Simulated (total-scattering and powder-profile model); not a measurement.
# Preferred orientation in the powder pattern of CaV₂O₄

CaV₂O₄ in the tetragonal space group I4₁/amd, a = 6.174 Å and c = 9.279 Å (computed by DFT). The lines were simulated for Cu Kα₁ and Kα₂ radiation, once for crystallites that point in all directions alike and once for a sample with a preferred orientation. Lines that stand closer than their width are drawn as one, and each pattern is scaled to its own strongest.

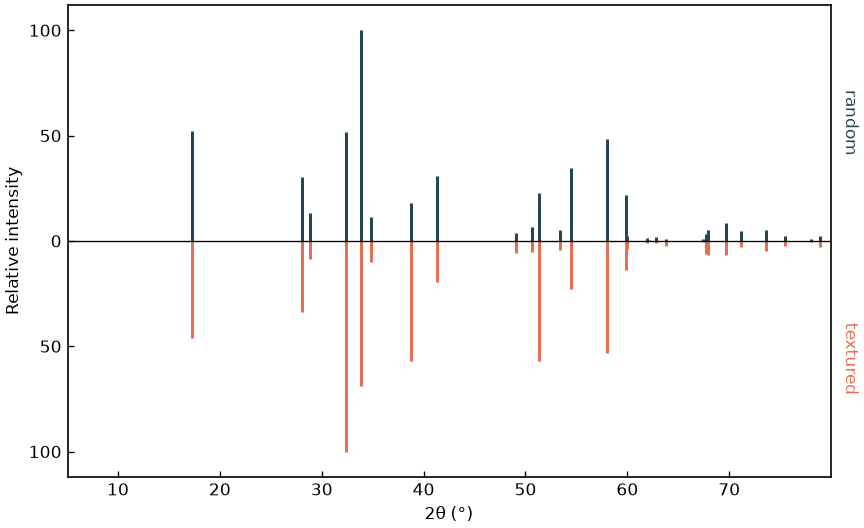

(103) at 32.3° changes most, from 52 % to 100 % of the strongest peak. The texture follows the March–Dollase function with parameter 0.7, under 1: crystallites lie mostly with (001) planes parallel to the sample's surface, as plates do, and reflections of planes near to them gain. Positions don't change, so such a pattern still fits the lattice but not the intensities that the structure alone would give. Whether CaV₂O₄ takes this structure at room conditions isn't tested here.
